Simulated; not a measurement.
# The refractive index n and extinction coefficient k of AgCl

AgCl in the cubic space group Fm3̄m, with a = 5.545 Å. The run used PBEsol and spin–orbit coupling, from independent transitions between the bands, on a mesh of 10 × 10 × 10 k-points with the bands interpolated in between, with Gaussian lines of 0.17 eV full width. The curves follow from the dielectric function.

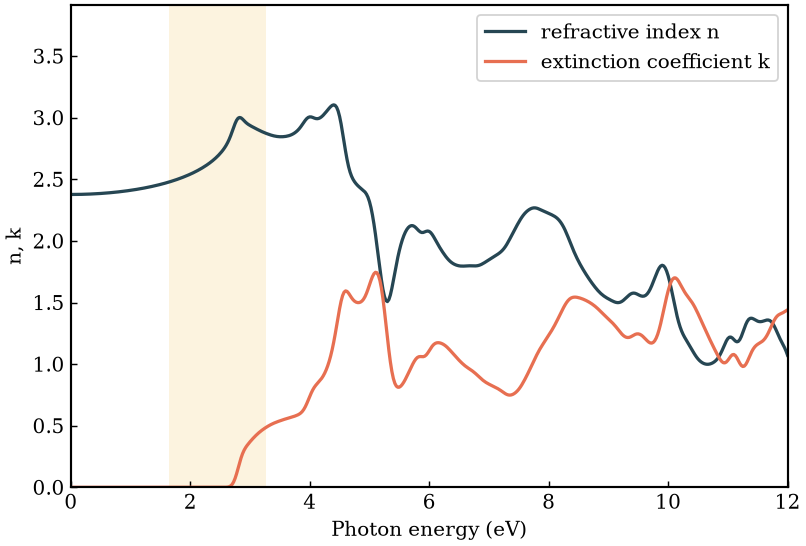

Far below the gap n is 2.38, and at 2 eV it has grown to 2.54. The smallest vertical gap is 2.82 eV. Visible light is shaded.

The attraction between electron and hole is left out; it would move strength to lower energies. Local fields are left out too. The smallest gap of all, 0.69 eV, is indirect; the weak absorption that sets in there needs phonons and is missing here. PBEsol as a rule gives too small gaps, so direct absorption probably starts at a higher energy in the real crystal.

Unless a measurement is named, the values are calculated.

Measured cost: 38 s on 4 threads of Intel Xeon Platinum 8259CL at 2.50GHz (Skylake/Cascade Lake), shared host (SCF, optical response and bands, PBEsol, spin-orbit, AgCl, 2 atoms, k-mesh 7×7×7, cutoff 420 eV, dense mesh 10×10×10).
